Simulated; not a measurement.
# The vacancy V_O (site 1) in NbPO5 (P4/nmm) at charge +1, part 2 of 2

How does the lattice of NbPO5 (P4/nmm) respond to V_O (site 1) at charge +1, and which states lie at the filling edge? The model is a cell of 56 host atoms with 1 O taken out.

Plane-wave PAW DFT, PBEsol; relaxation and single points of a defect supercell at fixed charge in a uniform background.

So far: Starting point; Relaxation, PBEsol.

### 2. Relaxation, PBEsol (continued)

Level of this step: plane-wave PAW DFT, PBEsol; relaxation of all atoms of a defect supercell at fixed charge in a uniform background.

The steps of the relaxation:

```
step  energy less that of the first step (eV)  largest force component (eV/Å)
   1                                   0.0000                          4.7171
   2                                  -1.8682                          2.7109
   3                                  -2.6649                          1.6907
   4                                  -2.8178                          0.7284
   5                                  -2.8852                          0.2281
   6                                  -2.8628                          0.3673
   7                                  -2.9240                          0.1133
   8                                  -2.9191                          0.2931
   9                                  -2.9345                          0.0737
  10                                  -2.9382                          0.0359
  11                                  -2.9384                          0.0290
  12                                  -2.9381                          0.0512
  13                                  -2.9386                          0.0138
```

Relaxation steps 6, 8, 12 were tried and not accepted.

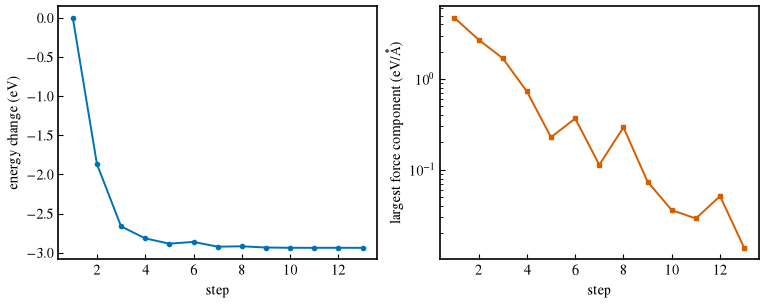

Energy and largest force along the relaxation.

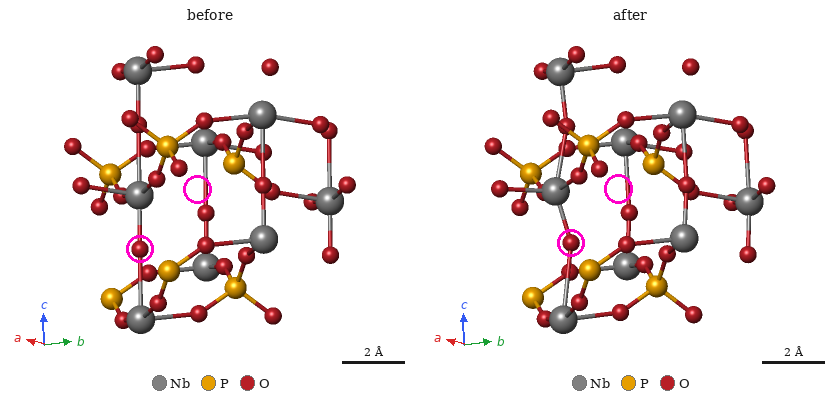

Before and after: the atoms that start within 5 Å of the centre. O16, which moves most, is ringed if it is among them. A ring with no atom in it marks the empty centre. Bonds to atoms that aren't drawn are left out.

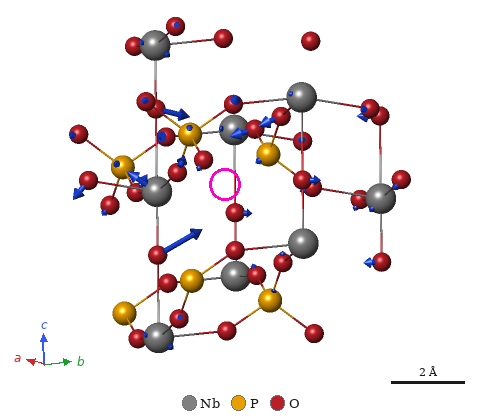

Displacements in the relaxation from the typed sites near the centre, exaggerated; the longest in the cell stands for 0.39 Å. A ring marks the centre wherever it is empty. Bonds to atoms that aren't drawn are left out.

The atoms that moved most (Å, from the sites as typed, ahead of the random displacement):

```
atom      dx      dy      dz  length
 O16  -0.341  -0.003   0.199   0.395
 O44  -0.236  -0.002  -0.047   0.240
Nb30   0.166  -0.006   0.107   0.197
 O37   0.157  -0.009  -0.049   0.165
 O40   0.143   0.007  -0.064   0.157
 O55   0.095  -0.008  -0.118   0.152
 O43   0.144   0.010  -0.007   0.145
 O53  -0.057   0.020   0.098   0.115
```

The largest force component ends at 0.0138 eV/Å, within the tolerance of 0.02 eV/Å. The energy fell by 2.94 eV, counted from the randomly displaced start.

The atoms nearest to the centre after the run:

```
atom  distance (Å)
 P34         1.485
Nb30         2.137
 O40         2.393
 O37         2.397
 O16         2.444
 O54         2.473
 O44         2.646
 O51         2.726
 O53         2.727
```

### 3. Single point

Defect states can disperse in a cell of this size, so the energy is taken again at a 2×2×2 shifted mesh, on the relaxed structure. This run also reports how far each state near the gap is spread, and the spin density at the nuclei.

The sampling is now a 2×2×2 shifted mesh.

qp1_M1.point/input.yaml

```yaml
crystal:
  checkpoint: "../qp1_M1.relax.run"
  host: checkpoint
total_charge: 1
basis:
  ecutwfc: 420
  xc_grid: 2
hamiltonian:
  xc: pbesol
kpoints:
  mp_grid: { grid: [2, 2, 2], shift: [0.5, 0.5, 0.5] }
magnetization:
  spin_polarized: true
  initial_magnetization: 1
  spin_locking: { lock_magnetization: hard }
scf:
  occupations: { method: fermi_dirac, width: 0.01 }
  max_iter: 80
output:
  forces: true
  eigenvalues: true
  charged_corrections:
    epsilon: [4.22, 4.22, 4.06]
    static_epsilon: [14.19, 14.19, 7.81]
    defect_position: [0.596732, 0.403268, 0.644884]
  eigenstates: { localisation: true }
  populations: true
  efg: {}
checkpoint:
  read: "../qp1_M1.relax.run"
  write: "../qp1_M1.point.run"
  compress: false
  write_wavefunctions: false
  write_every: 100000
```

The run is started by

```console
dft run input.yaml --threads 4 --pin off --max-ram 6594MiB --backend cpu --events-out ev --progress --plain --runs-dir out
```

Numbers of over 12 decimals in the logs are rounded to 6 here.

Log:

```text
[...]
crystal.checkpoint: the structure is that of <dir>, a `relax` run, at its step 13: its result, under pbesol at a charge of 1 e; 55 atoms read, 0 with a starting moment; crystal.structure_sha256 for this input is
Nb: output.efg is read without spin–orbit coupling, which moves field gradients at and beside such atoms by some per cent and up to a factor of two; PAW files take it under magnetization.noncollinear and magnetization.spin_orbit
[...]
Crystal: 55 atoms, lattice volume = 677.446 Å³
Basis set: ecut = 420 eV, 13311 PW (Γ), exchange–correlation on 128×128×120 points (8 copies of the dense FFT grid, shifted against one another)
Bands: 244, of which v1, the nominal top of the filled ones, is band 189 counted from 1 (188 counted from 0)
Symmetry: 1 space group operations
[...]
k-points: 4 of 8 (time reversal used)
[...]
Stability of the state it starts from, as read at its close in the collinear treatment: not read negative (Ritz values of 1 − χ₀K, real part plus size of imaginary part, from 1.0 to 1.1, by its mixing steps under no symmetry); [...]
Starting moments: Σ|m| = 1 μB on 55 of 55 sites; this step starts from the density that it was given
[...]
iter 1 solved again at ethr=3.01e-5 eV; its pass at ethr=3.10e-3 eV (dr2=1.13e-1 eV) is discarded
[...]
SCF iter   9: F=-63800.865183 eV  HF=-63800.865183 eV  |F-HF|=3.81e-9  |Δ(HF+E_count)|=   1.53e-7  Δρ=1.45e-6 (↑1.43e-6 ↓1.45e-6)  dr2=6.41e-8  dr2_m=1.15e-10  M=1.000 μB ∫|m|=1.037 μB  ethr=2.65e-11  ⟨swp⟩=7.0  Hψ=6748  notcnv=0
SCF 1 converged in 9 iterations: F = -63800.865183 eV  dr2 = 6.41e-8
[...]
SCF converged after 9 iterations
[...]
Magnetization: 1.0000 μB (189.0000 up, 188.0000 down)
Absolute magnetization: 1.0445 μB (∫|ρ↑−ρ↓|, with the PAW one-centre terms)
[...]
Per-site moments (μB) at R_I (Å): [(0.00103214, 0.724270), (0.00251239, 0.739917), (1.9834712041852743e-5, 0.723895), [... 52 left out ...]
Free energy (F): -63800.865183 eV
[...]
Internal energy: -63800.865183 eV  (E = F + TS)
E sigma→0 (E₀):  -63800.865183 eV
Fermi energy:    6.914123 (↑ 7.554930, ↓ 6.470847) eV
[...]
--- Forces (eV/Å), atoms counted from 1 ---
  atom   1  Nb     0.40494268     0.05789728     0.46770633
  atom   2  Nb    -0.58413109     0.01192936    -0.04384504
  [... 6 atoms left out ...]
  atom   9  O     -0.01522204     0.00874513     0.01105699
  [... 6 atoms left out ...]
  atom  16  O      0.54869184    -0.00480280    -0.06135293
  [... 13 atoms left out ...]
  atom  30  Nb    -0.62918715     0.00756550     0.04121471
  [... 3 atoms left out ...]
  atom  34  P      0.04076243     0.00995343    -0.03677083
  [... 2 atoms left out ...]
  atom  37  O     -0.02421141    -0.01408878     0.04551768
  [... 2 atoms left out ...]
  atom  40  O     -0.01942839    -0.02020243     0.05104729
  [... 3 atoms left out ...]
  atom  44  O      0.55216180    -0.00173336     0.03993574
  [... 6 atoms left out ...]
  atom  51  O      0.02860307     0.00452803    -0.02357750
  [... 1 atom left out ...]
  atom  53  O      0.03086381    -0.01185027    -0.02443564
  atom  54  O     -0.03020422     0.00339816     0.01641235
  [... 1 atom left out ...]
  max |Σ_I F_I| component: 1.91e-4 eV/Å
--- PAW observables at the nuclei: V_zz in 10²¹ V/m², potentials from the cell's mean, atoms counted from 1 ---
  [... 16 lines on atoms farther from the defect left out ...]
  atom   9  O  V_zz =    +9.681942   η = 0.0756   by run symmetry: allowed
            electrostatic potential = -621.392970 V   contact ρ = 2142.055071 e/Å³   contact ρ_s (e/Å³): all electrons +0.015172, valence +0.018650
  [... 12 lines on atoms farther from the defect left out ...]
  atom  16  O  V_zz =    +3.004739   η = 0.8749   by run symmetry: allowed
[...]
atom  30  Nb V_zz =   +17.247424   η = 0.1958   by run symmetry: allowed
[...]
atom  34  P  V_zz =    -1.930549   η = 0.7420   by run symmetry: allowed
[...]
atom  37  O  V_zz =    +9.616117   η = 0.2946   by run symmetry: allowed
[...]
atom  40  O  V_zz =    +9.628811   η = 0.2875   by run symmetry: allowed
[...]
atom  44  O  V_zz =    +2.199027   η = 0.5999   by run symmetry: allowed
[...]
atom  51  O  V_zz =    +9.580323   η = 0.2501   by run symmetry: allowed
[...]
atom  53  O  V_zz =    +9.586257   η = 0.2494   by run symmetry: allowed
[...]
atom  54  O  V_zz =   +10.023515   η = 0.1650   by run symmetry: allowed
[...]
F Makov-Payne    = n/a  (the rows are of the electrons' constant alone; dft place-levels tells what screens the charge)
[...]
--- Band table (eV; the first three rows and the last of 8) ---
[...]
[... further k-points left out ...]
--- Löwdin populations: 55 sites ---
  site symbol       q [e]    m [muB]
     0     Nb     11.4275     0.0031
     1     Nb     11.4079     0.0058
  [... 6 atoms left out ...]
     8      O      6.6819     0.0019
  [... 6 atoms left out ...]
    15      O      6.4706     0.0040
  [... 13 atoms left out ...]
    29     Nb     11.4526     0.0652
  [... 3 atoms left out ...]
    33      P      3.2240     0.4870
  [... 2 atoms left out ...]
    36      O      6.6430     0.1078
  [... 2 atoms left out ...]
    39      O      6.6432     0.1040
  [... 3 atoms left out ...]
    43      O      6.5152     0.0072
  [... 6 atoms left out ...]
    50      O      6.6716     0.0038
  [... 1 atom left out ...]
    52      O      6.6700     0.0039
    53      O      6.6506     0.0635
  [... 1 atom left out ...]
  spilling = 0.010782 (of n_electrons = 377.000000)
```

The job ended after 91 s (4 threads of Arm Neoverse V2, shared host; peak memory 3.5 GiB).

In the SCF lines HF is the Harris–Foulkes energy and dr2 the Hartree energy of the density residual, in eV; the loop may stop once dr2 is under the threshold and the program's other checks hold. Hψ counts applications of the Hamiltonian.

Under PBEsol at a 2×2×2 shifted mesh the largest force component on this structure is 0.63 eV/Å, so it isn't at rest in these settings.

States next to the filling edge at the first k-point, on the run's own zero (eigenstates.tsv). The participation number counts the atoms that a state is spread over, of 55; bands count from 0.

```
spin  band  energy (eV)  occupation  participation  largest share on  share
down   182        5.077        1.00           28.7               O43   0.07
down   183        5.135        1.00           33.3               O23   0.05
down   184        5.229        1.00           27.0               O23   0.06
down   185        5.239        1.00           29.1               O17   0.07
down   186        5.297        1.00           30.5               O18   0.06
down   187        5.419        1.00           22.6               O17   0.07
down   188        7.523        0.00            5.1               P34   0.40
down   189        8.853        0.00            3.6              Nb30   0.50
down   190        8.916        0.00            8.9              Nb32   0.22
down   191        8.978        0.00            9.8               Nb2   0.26
down   192        9.030        0.00            9.8               Nb2   0.21
  up   183        5.128        1.00           31.9               O51   0.05
  up   184        5.223        1.00           26.6               O23   0.06
  up   185        5.233        1.00           28.5               O17   0.07
  up   186        5.290        1.00           29.8               O18   0.07
  up   187        5.417        1.00           22.5               O17   0.07
  up   188        6.298        1.00            4.9               P34   0.40
  up   189        8.831        0.00            3.7              Nb30   0.50
  up   190        8.895        0.00            8.1              Nb31   0.24
  up   191        8.957        0.00            9.9              Nb29   0.22
  up   192        9.018        0.00            8.2               Nb2   0.30
  up   193        9.084        0.00            9.6               Nb3   0.23
```

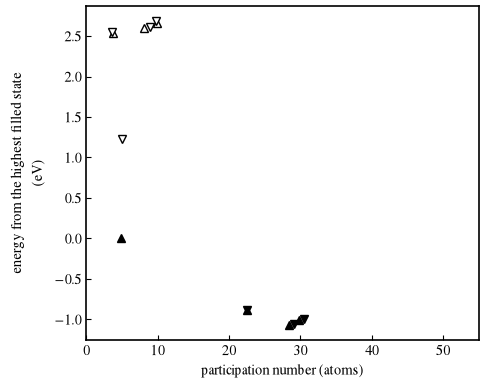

States next to the filling edge at the first k-point: energy against spread. Filled marks are occupied, open marks empty; triangles up and down are the spins.

Under PBEsol at the first k-point of a 2×2×2 shifted mesh, the highest filled state is spin up, spread over 5 of 55 atoms, and the lowest empty one, 1.22 eV above it, is spin down, spread over 5 of 55 atoms.

Löwdin populations of the atoms near the centre, and their excess over far atoms of the same element, which can also hold differences between inequivalent host sites (the log counts sites from 0):

```
atom  distance from the centre (Å)  electrons  excess
 P34                          1.49      3.224   0.431
Nb30                          2.14     11.453   0.025
 O40                          2.39      6.643   0.001
 O37                          2.40      6.643   0.001
 O16                          2.44      6.471  -0.172
 O54                          2.47      6.651   0.008
 O44                          2.65      6.515  -0.127
 O51                          2.73      6.672   0.029
```

The largest moments in the atoms' spheres: O37 0.09, O40 0.09, P34 0.08, O54 0.06, Nb30 0.01, O44 0.01 μB.

Contact couplings A = (2/3) μ0 ge μB gN μN ρs / (2S h), for each element's most abundant magnetic isotope:

```
atom  isotope  distance from the centre (Å)  contact spin density (e/Å³)  A (MHz)
 P34      31P                          1.49                         6.62   1777.8
Nb30     93Nb                          2.14                        0.479     77.8
 O54      17O                          2.47                        0.693    -62.3
Nb29     93Nb                          4.46                        0.349     56.8
 O40      17O                          2.39                        0.530    -47.6
 O37      17O                          2.40                        0.508    -45.6
Nb32     93Nb                          4.01                        0.107     17.4
Nb31     93Nb                          4.02                       0.0924     15.0
 P33      31P                          5.31                       0.0556     14.9
 Nb2     93Nb                          4.24                       0.0498      8.1
```

### 4. A variation

The first relaxation is repeated from another random start, with a change in its input.

qp1_M1.try0/input.yaml

```yaml
crystal:
  lattice:
    - [6.44834413, 6.44834413, 0.0]
    - [-6.44834413, 6.44834413, 0.0]
    - [0.0, 0.0, 4.0730385]
  atoms:
    - { symbol: Nb, position: [0.25, 0.75, 0.22141406] }
    - { symbol: Nb, position: [0.75, 0.25, 0.22141406] }
    - { symbol: Nb, position: [0.25, 0.25, 0.77858594] }
    - { symbol: Nb, position: [0.75, 0.75, 0.77858594] }
    - { symbol: P, position: [0.0, 0.0, 0.5] }
    - { symbol: P, position: [0.5, 0.5, 0.5] }
    - { symbol: P, position: [0.0, 0.5, 0.5] }
    - { symbol: P, position: [0.5, 0.0, 0.5] }
    - { symbol: O, position: [0.40245817, 0.40245817, 0.7163047] }
    - { symbol: O, position: [0.90245817, 0.90245817, 0.7163047] }
    - { symbol: O, position: [0.09754183, 0.09754183, 0.7163047] }
    - { symbol: O, position: [0.59754183, 0.59754183, 0.7163047] }
    - { symbol: O, position: [0.25, 0.25, 0.21289873] }
    - { symbol: O, position: [0.75, 0.75, 0.21289873] }
    - { symbol: O, position: [0.25, 0.75, 0.78710127] }
    - { symbol: O, position: [0.75, 0.25, 0.78710127] }
    - { symbol: O, position: [0.09754183, 0.40245817, 0.7163047] }
    - { symbol: O, position: [0.59754183, 0.90245817, 0.7163047] }
    - { symbol: O, position: [0.40245817, 0.09754183, 0.7163047] }
    - { symbol: O, position: [0.90245817, 0.59754183, 0.7163047] }
    - { symbol: O, position: [0.09754183, 0.90245817, 0.2836953] }
    - { symbol: O, position: [0.59754183, 0.40245817, 0.2836953] }
    - { symbol: O, position: [0.40245817, 0.90245817, 0.2836953] }
    - { symbol: O, position: [0.90245817, 0.40245817, 0.2836953] }
    - { symbol: O, position: [0.09754183, 0.59754183, 0.2836953] }
    - { symbol: O, position: [0.59754183, 0.09754183, 0.2836953] }
    - { symbol: O, position: [0.40245817, 0.59754183, 0.2836953] }
    - { symbol: O, position: [0.90245817, 0.09754183, 0.2836953] }
  supercell: [1, 1, 2]
  defects: [{ vacancy: 49 }]
total_charge: 1
basis:
  ecutwfc: 420
  xc_grid: 2
hamiltonian:
  xc: pbesol
kpoints:
  mp_grid: { grid: [1, 1, 1] }
magnetization:
  spin_polarized: true
  initial_magnetization: 1
  spin_locking: { lock_magnetization: hard }
scf:
  occupations: { method: fixed }
  max_iter: 80
output:
  forces: true
  charged_corrections:
    epsilon: [4.22, 4.22, 4.06]
    static_epsilon: [14.19, 14.19, 7.81]
    defect_position: [0.596732, 0.403268, 0.644884]
relax:
  f_tol: 0.2
  max_steps: 40
  random_displacement: { amplitude: 0.05, seed: 8219 }
```

Log:

```text
[...]
Crystal: 55 atoms, lattice volume = 677.446 Å³
Basis set: ecut = 420 eV, 13311 PW (Γ), exchange–correlation on 128×128×120 points (8 copies of the dense FFT grid, shifted against one another)
Bands: 244, of which v1, the nominal top of the filled ones, is band 189 counted from 1 (188 counted from 0)
Symmetry: 1 space group operations
k-points: 1
[...]
Starting moments: Σ|m| = 1 μB on 55 of 55 sites
[...]
SCF iter   1: F=—  HF=-63815.720336 eV  |F-HF|=—  |Δ(HF+E_count)|=         —  Δρ=5.47e-2 (↑5.32e-2 ↓5.47e-2)  dr2=7.25e1  dr2_m=1.55e-1  M=1.000 μB ∫|m|=1.046 μB  β_m=0.30  ethr=3.10e-3  ⟨swp⟩=6.0  Hψ=1500  notcnv=0  defer=102
[...]
SCF iter   9: F=-63796.960455 eV  HF=-63796.960443 eV  |F-HF|=1.23e-5  |Δ(HF+E_count)|=   9.74e-5  Δρ=5.89e-5 (↑5.79e-5 ↓5.89e-5)  dr2=8.93e-5  dr2_m=4.72e-7  M=1.000 μB ∫|m|=1.046 μB  ethr=2.65e-8  ⟨swp⟩=3.0  Hψ=1576  notcnv=0
SCF 1 converged in 9 iterations: F = -63796.960455 eV  dr2 = 8.93e-5
[...]
relax step   1: F+E_penalty+E_count = -63796.96045541 eV  Δ(F+E_penalty+E_count) = +0.000e0 eV  max|allowed force component| = 3.637e0 eV/Å  Δτ_max = 0.0000 Å  (9 SCF iters, dr2 threshold 1.00e-4 eV, accepted)
[...]
relax step   2: F+E_penalty+E_count = -63798.59793706 eV  Δ(F+E_penalty+E_count) = -1.637e0 eV  max|allowed force component| = 2.198e0 eV/Å  Δτ_max = 0.1948 Å  (7 SCF iters, dr2 threshold 1.00e-4 eV, accepted)
[...]
[... 3 atoms left out ...]
  atom  34  P      0.08006176     0.01059402    -0.07791764
  [... 2 atoms left out ...]
  atom  37  O     -0.00642776    -0.03121279     0.01480918
  [... 2 atoms left out ...]
  atom  40  O     -0.00830118     0.01475349     0.04171663
  [... 3 atoms left out ...]
  atom  44  O      0.01457915     0.01169471    -0.00446712
  [... 6 atoms left out ...]
  atom  51  O      0.00413817     0.00775510     0.00579469
  [... 1 atom left out ...]
  atom  53  O      0.00684882    -0.03818574     0.00345807
  atom  54  O     -0.05660615    -0.01685269    -0.01935884
  [... 1 atom left out ...]
  max |Σ_I F_I| component: 9.29e-5 eV/Å
[...]
--- Band table (eV) ---
[...]
--- Relaxed structure (6 steps of the walk, 6 accepted, 0 SCFs on fresh bases) ---
  F+E_penalty+E_count = -63799.44032203 eV   max|allowed force component| = 8.607e-2 eV/Å
  atoms:
    - { symbol: Nb, position: [0.250478, 0.750484, 0.107256] }
    - { symbol: Nb, position: [0.747097, 0.253762, 0.106223] }
[...]
- { symbol: O, position: [0.599770, 0.595851, 0.362427] }
[...]
- { symbol: O, position: [0.724830, 0.275984, 0.417217] }
[...]
- { symbol: Nb, position: [0.764052, 0.236829, 0.623093] }
[...]
- { symbol: P, position: [0.503752, 0.497095, 0.747257] }
    [... 2 atoms left out ...]
    - { symbol: O, position: [0.411840, 0.392611, 0.852039] }
    [... 2 atoms left out ...]
    - { symbol: O, position: [0.611848, 0.585823, 0.850758] }
    [... 3 atoms left out ...]
    - { symbol: O, position: [0.731626, 0.268507, 0.887198] }
    [... 6 atoms left out ...]
    - { symbol: O, position: [0.896525, 0.405209, 0.652247] }
    [... 1 atom left out ...]
    - { symbol: O, position: [0.597227, 0.102549, 0.651877] }
    - { symbol: O, position: [0.408900, 0.595422, 0.639344] }
    [... 1 atom left out ...]
[key lines of the parts left out:]
SCF converged after 9 iterations
Magnetization: 1.0000 μB (189.0000 up, 188.0000 down)
Free energy (F): -63799.440322 eV
Fermi energy:    6.294300 (↑ 6.294300, ↓ 5.513343) eV
```

Run time: 36 s. Hardware: 4 threads; peak memory 1.2 GiB; 2.3 min of CPU time.

What was changed: loose forces. The energy moves by 4.3 meV alone, so this change doesn't matter here.

### 5. Results

```yaml
charge: +1
total_moment: 1.00 μB, locked in the input
energy_gained_in_the_first_finished_relaxation_of_this_state_as_set_up: 2.94 eV, from the randomly displaced start
largest_displacement_from_the_ideal_sites: 0.39 Å
atoms_nearest_to_the_centre: P 1.49, Nb 2.14, O 2.39, O 2.40, O 2.44, O 2.47 Å
highest_filled_state_at_the_first_k_point: spin up, spread over 5 of 55 atoms
lowest_empty_state_at_the_first_k_point: 1.22 eV above it, spin down, spread over 5 of 55 atoms
```

What this shows: At charge +1 the cell relaxes by 2.94 eV from its start (a figure that depends in part on that start) in its first finished relaxation; after the last one (PBEsol) atoms stand up to 0.39 Å from the ideal sites; at the first k-point the highest filled state is spread over 5 of 55 atoms and the lowest empty one lies 1.22 eV above it. The energy fell by 2.939 eV from the randomly displaced start; against the sites as typed, O16 ends farthest off, by 0.39 Å. Limits: the images are only 8.1 Å apart; PBEsol makes the gap too small and tends to spread out bound carriers; force components of up to 0.63 eV/Å remain in a run at the final settings.

[Logs are printed without paths, hosts, clocks, repeated set-up lines and the standing remarks that a program may print on its own settings, such as how far it seeks lower states.]

[Hosts, paths, dates, database ids (printed as entryN), source tags and the programs' standing remarks are cut or masked in the printed files.]

[A defect's name tells the site on which it was built; relaxed atoms can leave that site.]

[For some hosts the program warned that the k-mesh of the response run may be too coarse for force constants and the static dielectric constant; such warnings are not shown here.]
